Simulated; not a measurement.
# LiCl: why a crystal expands when it is heated

LiCl (space group Fm3̄m, No. 225). Phonons at six volumes (LDA, Quantum ESPRESSO) give the vibrational free energy that is added to the static energy. Triangles mark the minima; the curves are shifted so that they don't overlap.

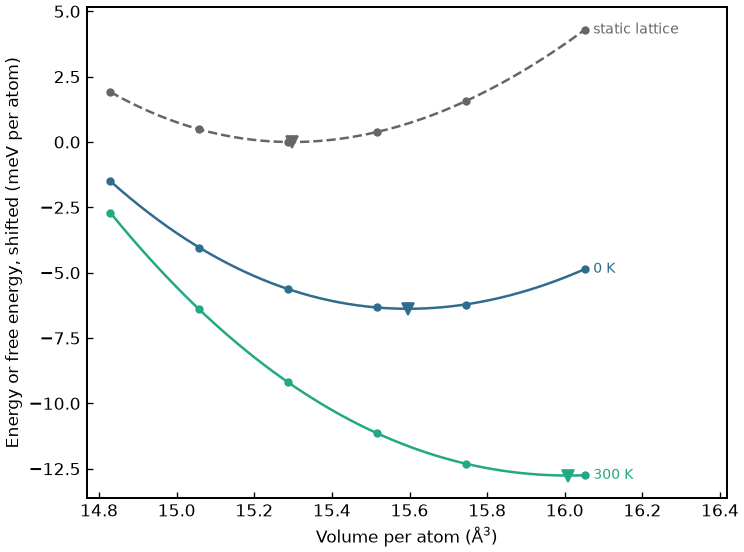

Zero-point vibrations alone move the best volume from 15.30 to 15.60 Å³ per atom, by 1.94 %. At 300 K the minimum lies at 16.01 Å³, 2.7 % above that at 0 K. Where phonons soften on expansion, a larger volume gains entropy, and with temperature that outweighs the elastic cost.

Unless a measurement is named, the values are calculated.

Wall times in the study that this comes from, which may hold more runs than are used here (LDA, LiCl, cutoff 45 Ry), on shared hosts:

| program | run | atoms | k-mesh | supercell | hardware | runs | wall time |
| --- | --- | --- | --- | --- | --- | --- | --- |
| Quantum ESPRESSO's pw.x | SCF | 2 | 6×6×6 | – | 8 MPI ranks of Intel Xeon at 2.70GHz | 1 | 2.7 s |
| Quantum ESPRESSO's pw.x | cell relaxation | 2 | 8×8×8 | – | 8 MPI ranks of Intel Xeon at 2.70GHz | 1 | 8.6 s |
| Quantum ESPRESSO's pw.x | SCF | 2 | 8×8×8 | – | 8 MPI ranks of Intel Xeon at 2.70GHz | 6 | 2.9 to 4.1 s each |
| Quantum ESPRESSO's ph.x | phonons by linear response | 2 | 8×8×8 | – | 8 MPI ranks of Intel Xeon at 2.70GHz | 6 | 23 to 39 s each |
| Quantum ESPRESSO's pw.x | SCF | 54 in the unit cell | 2×2×2 | 3×3×3 | 4 MPI ranks of Intel Xeon at 2.70GHz | 7 | 13 to 15 min each |

Each time is that of one step. Some steps read the files of earlier runs, which need not all be listed here.

[This study's Quantum ESPRESSO runs used version 7.5.]
